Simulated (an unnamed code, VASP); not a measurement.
## Cross-check of HfO2 between VASP and the unnamed code

Aim: how closely do two programs agree when they are given the same cell, functional and k mesh? The cell is taken from a series of VASP runs on this material, whose earlier steps may have relaxed, scaled or displaced it; both programs get it as it stands. Other levels of theory on this material are compared in a session of their own. Valence electrons are named where the data sets of a main pair hold unlike numbers.

Main program and level: unnamed code; plane waves, with VASP 6.6.1 beside it; band structure at LDA, spin-orbit coupling.

## 1. Starting point

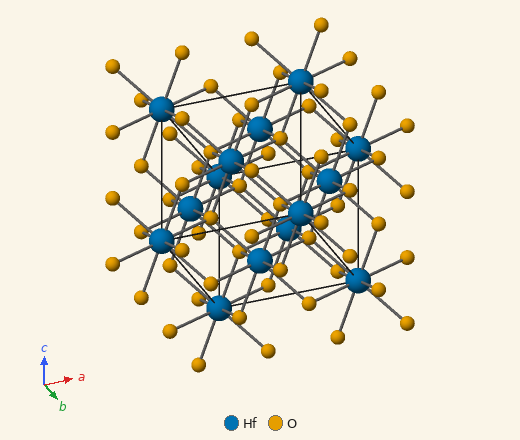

Start, viewed from a free direction; hafnium blue, oxygen orange. This picture shows the conventional cell, with its axes. Some periodic images of atoms are drawn too.

## 2. The unnamed code: band structure, LDA, spin-orbit coupling

The unnamed code runs on its fully relativistic PAW (standard-fr) files.

Levels along a path test the potential and the projectors away from the mesh points.

input.yaml reads:

```yaml
crystal:
  lattice:
    - [0.0, 2.5575, 2.5575]
    - [2.5575, 0.0, 2.5575]
    - [2.5575, 2.5575, 0.0]
  atoms:
    - { symbol: Hf, position: [0.0, 0.0, 0.0] }
    - { symbol: O, position: [0.25, 0.25, 0.25] }
    - { symbol: O, position: [0.75, 0.75, 0.75] }
hamiltonian:
  xc: lda
  pseudopotentials: { kind: paw_fr }
magnetization:
  noncollinear: true
  spin_orbit: true
kpoints:
  mp_grid: { grid: [10, 10, 10] }
  band_path:
    path:
      - [0.0, 0.0, 0.0]
      - [0.16667, 0.0, 0.16667]
      - [0.33333, 0.0, 0.33333]
      - [0.5, 0.0, 0.5]
      - [0.5, 0.08333, 0.58333]
      - [0.5, 0.18333, 0.68333]
      - [0.5, 0.25, 0.75]
      - [0.45, 0.3, 0.75]
      - [0.40833, 0.34167, 0.75]
      - [0.35, 0.35, 0.7]
      - [0.225, 0.225, 0.45]
      - [0.075, 0.075, 0.15]
      - [0.03333, 0.03333, 0.03333]
      - [0.23333, 0.23333, 0.23333]
      - [0.4, 0.4, 0.4]
      - [0.51667, 0.46667, 0.51667]
      - [0.55833, 0.38333, 0.55833]
      - [0.60833, 0.28333, 0.60833]
      - [0.60833, 0.25, 0.64167]
      - [0.55833, 0.25, 0.69167]
      - [0.51667, 0.25, 0.73333]
      - [0.5, 0.3, 0.7]
      - [0.5, 0.38333, 0.61667]
      - [0.5, 0.48333, 0.51667]
      - [0.475, 0.475, 0.55]
      - [0.425, 0.425, 0.65]
      - [0.38333, 0.38333, 0.73333]
      - [0.59167, 0.18333, 0.59167]
      - [0.55, 0.1, 0.55]
      - [0.5, 0.0, 0.5]
    npoints: 1
scf:
  occupations: { method: gaussian, width: 0.02 }
  n_extra_bands: 14
output:
  forces: true
  stress: true
  eigenvalues: true
```

Launch:

```console
> dft run input.yaml --threads 2 --pin off --max-ram 4608MiB --backend cpu --events-out ev --progress --plain --runs-dir out
```

Numbers of over 12 decimals in the logs are rounded to 6 here.

The log of the run:

```text
scf.n_extra_bands = 14 over 38 filled bands (N_el = 38.0): the run solves 52 bands
Engine: dft, x86_64-unknown-linux-gnu
Pseudopotentials: kind: paw_fr
Pseudopotential: Hf, paw_fr, valence charge 26, recommended cutoff 420 eV (normal), Hf.paw#standard-fr
Pseudopotential: O, paw_fr, valence charge 6, recommended cutoff 420 eV (normal), O.paw#standard-fr
Functional definition: SPW92
  exchange = slater_x
  correlation = pw_c
non-collinear run that drives no moment, with spin-orbit: no starting moment large enough to seed its density (crystal.atoms[].spin), no starting occupations that ask for one, no magnetisation constraint and no magnetic field, so the semilocal B_xc is pinned to zero
Crystal: 3 atoms, lattice volume = 33.456 Å³
Basis set: ecut = 420 eV, 645 PW (Γ)
Bands: 52, of which v1, the nominal top of the filled ones, is band 38 counted from 1 (37 counted from 0)
Symmetry: 48 space group operations + 48 with time reversal
Magnetic group: BNS 225.117 (UNI 1619), of the structure as read, at distance tolerance 3.2e-5 Å
k-points: 47 of 1000
Projection manifold: j_resolved (fully-relativistic pseudo-atomic orbitals)
Non-local potential: Hf, projectors of the file, l = 0: 3, l = 1: 4, l = 2: 4, l = 3: 6
Non-local potential: O, projectors of the file, l = 0: 2, l = 1: 4, l = 2: 2
PAW form: soft (Blöchl's): semilocal exchange-correlation on the pseudo side does not see the compensation charge
PAW frozen core: Hf, regenerated for the run's functional, and the local potential with it (the file was generated under x = pbe(κ = 0.804, μ = 0.219515), c = pbe(β = 0.066725))
PAW frozen core: O, regenerated for the run's functional, and the local potential with it (the file was generated under x = pbe(κ = 0.804, μ = 0.219515), c = pbe(β = 0.066725))
PAW one-centre angular grid: Hf, 590 points (default); XC on 64 Gauss nodes
PAW one-centre angular grid: O, 110 points (default); XC on 64 Gauss nodes
Initial density: superposition of atomic densities (chi_scale 0.1, normalization cell, long waves kept (reshape's long-wave potential 0.00 eV rms))
Initial wavefunctions: pseudopotential atomic-orbital guess
Functional: x = slater, c = lda
SCF iter   1: F=—  HF=-16611.301493 eV  |F-HF|=—  |Δ(HF+E_count)|=         —  Δρ=8.85e-2  dr2=2.04e0  dr2_m=0.00e0 (ungated)  ethr=3.10e-3  |M|=0.00e0 ∫|m|=0.00e0 μB  |m|>n=0.0e0 m-floor=0.0e0 τ_xc=0.0e0  β_m=0.30  ⟨swp⟩=5.7  Hψ=5002  notcnv=0  defer=38
preconditioner: auto → none  [insulator: Δε(μ)=2.667 eV  Ē_g=20.923 eV  σ=0.020 eV  W_gap=1.00  n_scr=14 (ndim 8)  ℏωp=38.5 eV  f_vac=0.002  D(μ)=0.00/eV (n_scr^D=0)  ε∞_Penn≈4.4]
SCF iter   2: F=—  HF=-16610.752945 eV  |F-HF|=—  |Δ(HF+E_count)|=   5.49e-1  Δρ=4.20e-2  dr2=4.05e-1  dr2_m=0.00e0 (ungated)  ethr=3.10e-3  |M|=0.00e0 ∫|m|=0.00e0 μB  |m|>n=0.0e0 m-floor=0.0e0 τ_xc=0.0e0  β_m=0.35  ⟨swp⟩=2.5  Hψ=2322  notcnv=0  defer=458
SCF iter   3: F=—  HF=-16610.663181 eV  |F-HF|=—  |Δ(HF+E_count)|=   8.98e-2  Δρ=2.54e-2  dr2=1.07e-1  dr2_m=0.00e0 (ungated)  ethr=1.07e-3  |M|=0.00e0 ∫|m|=0.00e0 μB  |m|>n=0.0e0 m-floor=0.0e0 τ_xc=0.0e0  β_m=0.47  ⟨swp⟩=2.3  Hψ=1526  notcnv=0  defer=458
SCF iter   4: F=—  HF=-16610.652378 eV  |F-HF|=—  |Δ(HF+E_count)|=   1.08e-2  Δρ=5.38e-3  dr2=3.98e-3  dr2_m=0.00e0 (ungated)  ethr=2.81e-4  |M|=0.00e0 ∫|m|=0.00e0 μB  |m|>n=0.0e0 m-floor=0.0e0 τ_xc=0.0e0  β_m=0.58  ⟨swp⟩=2.0  Hψ=1986  notcnv=0  defer=458
SCF iter   5: F=—  HF=-16610.654337 eV  |F-HF|=—  |Δ(HF+E_count)|=   1.96e-3  Δρ=2.08e-3  dr2=5.79e-4  dr2_m=0.00e0 (ungated)  ethr=1.05e-5  |M|=0.00e0 ∫|m|=0.00e0 μB  |m|>n=0.0e0 m-floor=0.0e0 τ_xc=0.0e0  β_m=0.64  ⟨swp⟩=2.0  Hψ=1608  notcnv=0  defer=458
SCF iter   6: F=—  HF=-16610.654418 eV  |F-HF|=—  |Δ(HF+E_count)|=   8.12e-5  Δρ=2.00e-4  dr2=5.88e-6  dr2_m=0.00e0 (ungated)  ethr=1.52e-6  |M|=0.00e0 ∫|m|=0.00e0 μB  |m|>n=0.0e0 m-floor=0.0e0 τ_xc=0.0e0  β_m=0.67  ⟨swp⟩=2.0  Hψ=1717  notcnv=0  defer=458
SCF iter   7: F=—  HF=-16610.654418 eV  |F-HF|=—  |Δ(HF+E_count)|=   2.28e-7  Δρ=2.25e-5  dr2=8.32e-8  dr2_m=0.00e0 (ungated)  ethr=2.63e-10  |M|=0.00e0 ∫|m|=0.00e0 μB  |m|>n=0.0e0 m-floor=0.0e0 τ_xc=0.0e0  β_m=0.75  ⟨swp⟩=9.2  Hψ=7362  notcnv=0
SCF iter   8: F=-16610.654418 eV  HF=-16610.654418 eV  |F-HF|=9.20e-10  |Δ(HF+E_count)|=   1.70e-8  Δρ=2.00e-6  dr2=1.07e-9  dr2_m=0.00e0 (ungated)  ethr=2.19e-10  |M|=0.00e0 ∫|m|=0.00e0 μB  |m|>n=0.0e0 m-floor=0.0e0 τ_xc=0.0e0  ⟨swp⟩=2.0  Hψ=3454  notcnv=0
SCF 1 converged in 8 iterations: F = -16610.654418 eV  dr2 = 1.07e-9
  greatest PAW one-centre occupation: 0.998 electrons in one spin orbital (limit 2), on the Hf atom at site 0 (counted from 0), in its partial waves of l = 3
NSCF: frozen V_eff on 30 k-points
SCF converged after 8 iterations
Magnetization: |M| = 0.0000 μB,  M = (+0.0000, +0.0000, +0.0000) μB
Absolute magnetization: 0.0000 μB (∫|m|)
  site 0: m = (+0.0000, +0.0000, +0.0000) μB, |m| = 0.0000 μB  (R = 0.91 Å)
  site 1: m = (+0.0000, +0.0000, +0.0000) μB, |m| = 0.0000 μB  (R = 0.91 Å)
  site 2: m = (+0.0000, +0.0000, +0.0000) μB, |m| = 0.0000 μB  (R = 0.91 Å)
Free energy (F): -16610.654418 eV
Harris-Foulkes:  -16610.654418 eV  (|F-HF|=9.20e-10)
Internal energy: -16610.654418 eV  (E = F + TS)
E sigma→0 (E₀):  -16610.654418 eV
Fermi energy:    16.876157 eV
--- Per-component energies (eV) ---
  E_band       = 17.704393
  E_kinetic    = 766.802571
  E_local      = -5824.296578  (includes V_loc(G=0)·N_el)
  E_nonlocal   = -1133.820937
  E_hartree    = 2657.013319
  E_xc         = -441.234042
  E_vxc        = -451.779269  (∫ρ·V_xc dr)
  E_paw        = -6995.674108  (= ΣΔE_a)
  E_vpaw       = 1346.767130  (= ΣTr[D̂ρ^β])
  E_aug_tail   = 0.005057  (compensation charges beyond the density's cutoff)
  E_ewald      = -5642.107159
  E_core_change = 2.657460  (= ΣΔE_core)
  E_smearing   = -0.000000  (= −TS)
  E_closure    = 0.000000  (closes the sum)
  Σ components = -16610.654418   (vs F -16610.654418, Δ=0.00e0)
--- Forces (eV/Å), atoms counted from 1 ---
  atom   1  Hf    -0.00000000     0.00000000     0.00000000
  atom   2  O     -0.00000000    -0.00000000    -0.00000000
  atom   3  O     -0.00000000    -0.00000000     0.00000000
  max |Σ_I F_I| component: 8.10e-18 eV/Å
--- Stress (GPa, compression-positive) ---
      -16.745436       0.000000       0.000000
        0.000000     -16.745436      -0.000000
       -0.000000       0.000000     -16.745436
  P = ⅓ Tr σ = -16.7454 GPa (-167.454 kbar)
--- Band table (eV; the first three rows and the last of 47) ---
  k-point 0: bands = [... 34 lower, 14.5561, 14.5561, 14.5561, 14.5561, 18.7559, 18.7559, 18.7559, 18.7559, ... 10 higher]
  k-point 1: bands = [... 34 lower, 14.3032, 14.3032, 14.3650, 14.3650, 18.9334, 18.9334, 18.9602, 18.9602, ... 10 higher]
  k-point 2: bands = [... 34 lower, 13.8534, 13.8534, 13.9626, 13.9626, 19.2612, 19.2612, 19.3589, 19.3589, ... 10 higher]
  k-point 46: bands = [... 34 lower, 13.6840, 13.6840, 14.9395, 14.9395, 19.4828, 19.4828, 20.0472, 20.0472, ... 10 higher]
```

Wall time 6.1 s (2 threads of Intel Xeon 6975P-C (Granite Rapids), shared host); peak memory 0.57 GiB; 11 s of CPU time.

## 3. VASP: band structure, LDA, spin-orbit coupling

The same cell, functional (in two slightly different forms), mesh and smearing now go to VASP, with its own data sets.

Lines of VASP's logs that name or quote its potential files are left out.

INCAR reads:

```
SYSTEM = HfO2
PREC = Accurate
ENCUT = 520
EDIFF = 1E-06
NELM = 100
ISMEAR = 0
SIGMA = 0.02
LREAL = .FALSE.
ALGO = Normal
GGA = CA
LNONCOLLINEAR = .TRUE.
MAGMOM = 0 0 0 0 0 0 0 0 0
NBANDS = 34
GGA_COMPAT = .FALSE.
LASPH = .TRUE.
LSORBIT = .TRUE.
LMAXMIX = 4
LORBIT = 11
LWAVE = .FALSE.
LCHARG = .FALSE.
KPAR = 4
ISIF = 2
```

POSCAR reads:

```
HfO2
1.0
    0.0000000000      2.5575000000      2.5575000000
    2.5575000000      0.0000000000      2.5575000000
    2.5575000000      2.5575000000      0.0000000000
Hf O
1 2
Direct
    0.0000000000      0.0000000000      0.0000000000
    0.2500000000      0.2500000000      0.2500000000
    0.7500000000      0.7500000000      0.7500000000
```

KPOINTS reads:

```
Automatic mesh
0
Gamma
10 10 10
0 0 0
```

KPOINTS_OPT reads:

```
Line mode
16
Line-mode
Reciprocal
  0.00000000   0.00000000   0.00000000 GAMMA
  0.50000000   0.00000000   0.50000000 X

  0.50000000   0.00000000   0.50000000 X
  0.50000000   0.25000000   0.75000000 W

  0.50000000   0.25000000   0.75000000 W
  0.37500000   0.37500000   0.75000000 K

  0.37500000   0.37500000   0.75000000 K
  0.00000000   0.00000000   0.00000000 GAMMA

  0.00000000   0.00000000   0.00000000 GAMMA
  0.50000000   0.50000000   0.50000000 L

  0.50000000   0.50000000   0.50000000 L
  0.62500000   0.25000000   0.62500000 U

  0.62500000   0.25000000   0.62500000 U
  0.50000000   0.25000000   0.75000000 W

  0.50000000   0.25000000   0.75000000 W
  0.50000000   0.50000000   0.50000000 L

  0.50000000   0.50000000   0.50000000 L
  0.37500000   0.37500000   0.75000000 K

  0.62500000   0.25000000   0.62500000 U
  0.50000000   0.00000000   0.50000000 X
```

PAW data sets: Hf_pv and O (LDA family, release 64).

Launch:

```console
> mpirun -np 4 vasp_ncl
```

The log of the run:

```text
[banner, memory and clock lines left out]
running    4 mpi-ranks, on    1 nodes
 distrk:  each k-point on    1 cores,    4 groups
 distr:  one band on    1 cores,    1 groups

 POSCAR found type information on POSCAR HfO
 POSCAR found :  2 types and       3 ions
 LDA part: xc-table for (Slater(with rela. corr.)+CA(PZ))
 , standard interpolation
 POSCAR, INCAR and KPOINTS ok, starting setup
 FFT: planning ... GRIDC
 FFT: planning ... GRID_SOFT
 FFT: planning ... GRID
 WAVECAR not read
 entering main loop
       N       E                     dE             d eps       ncg     rms          rms(c)
DAV:   1     0.110854631029E+03    0.11085E+03   -0.12167E+04  3196   0.128E+03
DAV:   2    -0.325243898403E+02   -0.14338E+03   -0.13740E+03  4110   0.333E+02
DAV:   3    -0.392237674022E+02   -0.66994E+01   -0.66629E+01  3880   0.625E+01
DAV:   4    -0.392813137866E+02   -0.57546E-01   -0.57510E-01  3938   0.635E+00
DAV:   5    -0.392819620632E+02   -0.64828E-03   -0.64814E-03  3828   0.615E-01    0.529E+01
DAV:   6    -0.338044565547E+02    0.54775E+01   -0.17405E+01  3306   0.343E+01    0.445E+01
DAV:   7    -0.336348633967E+02    0.16959E+00   -0.99742E-01  3662   0.806E+00    0.307E+01
DAV:   8    -0.335723391154E+02    0.62524E-01   -0.27567E-01  3250   0.479E+00    0.117E+01
DAV:   9    -0.335618133264E+02    0.10526E-01   -0.21416E-02  3758   0.119E+00    0.254E+00
DAV:  10    -0.335569376823E+02    0.48756E-02   -0.11368E-02  3264   0.943E-01    0.141E+00
DAV:  11    -0.335569130446E+02    0.24638E-04   -0.74785E-04  3940   0.214E-01    0.134E-01
DAV:  12    -0.335569147180E+02   -0.16734E-05   -0.14083E-05  3916   0.317E-02    0.382E-02
DAV:  13    -0.335569157285E+02   -0.10105E-05   -0.63231E-06  3412   0.217E-02    0.494E-02
DAV:  14    -0.335569154091E+02    0.31946E-06   -0.13321E-06  3290   0.103E-02
   1 F= -.33556915E+02 E0= -.33556915E+02  d E =-.150578E-35  mag=    -0.0000     0.0000    -0.0000
 Start KPOINTS_OPT (optional k-point list driver)
k-point batch [1-47\160]
       N       E                     dE             ncg
DAV:   1    -0.259605422047E+04   -0.35535E+05     3196
DAV:   2    -0.884112355904E+04   -0.62451E+04     3850
DAV:   3    -0.916679038417E+04   -0.32567E+03     3866
DAV:   4    -0.917113935531E+04   -0.43490E+01     3834
DAV:   5    -0.917121003552E+04   -0.70680E-01     4016
DAV:   6    -0.917121213512E+04   -0.20996E-02     4108
DAV:   7    -0.917121216184E+04   -0.26722E-04     3836
DAV:   8    -0.917121216272E+04   -0.88505E-06     2858
[...]
k-point batch [142-160\160]
       N       E                     dE             ncg
DAV:   1     0.202075417372E+05   -0.17434E+05     1292
DAV:   2     0.176311966043E+05   -0.25763E+04     1556
DAV:   3     0.174908326081E+05   -0.14036E+03     1536
DAV:   4     0.174889025569E+05   -0.19301E+01     1536
DAV:   5     0.174888660634E+05   -0.36494E-01     1628
DAV:   6     0.174888651116E+05   -0.95182E-03     1622
DAV:   7     0.174888650979E+05   -0.13745E-04     1554
DAV:   8     0.174888650974E+05   -0.42352E-06     1132
```

(Part 1 of 2 ends here.)

[Lines on the potential files, build, host, timing and source positions are cut from VASP's logs without a mark.]

[Logs are printed without paths, hosts, clocks, repeated set-up lines and the standing remarks that a program may print on its own settings, such as how far it seeks lower states.]

[Hosts, paths, dates, database ids (printed as entryN), source tags and the programs' standing remarks are cut or masked in the printed files.]
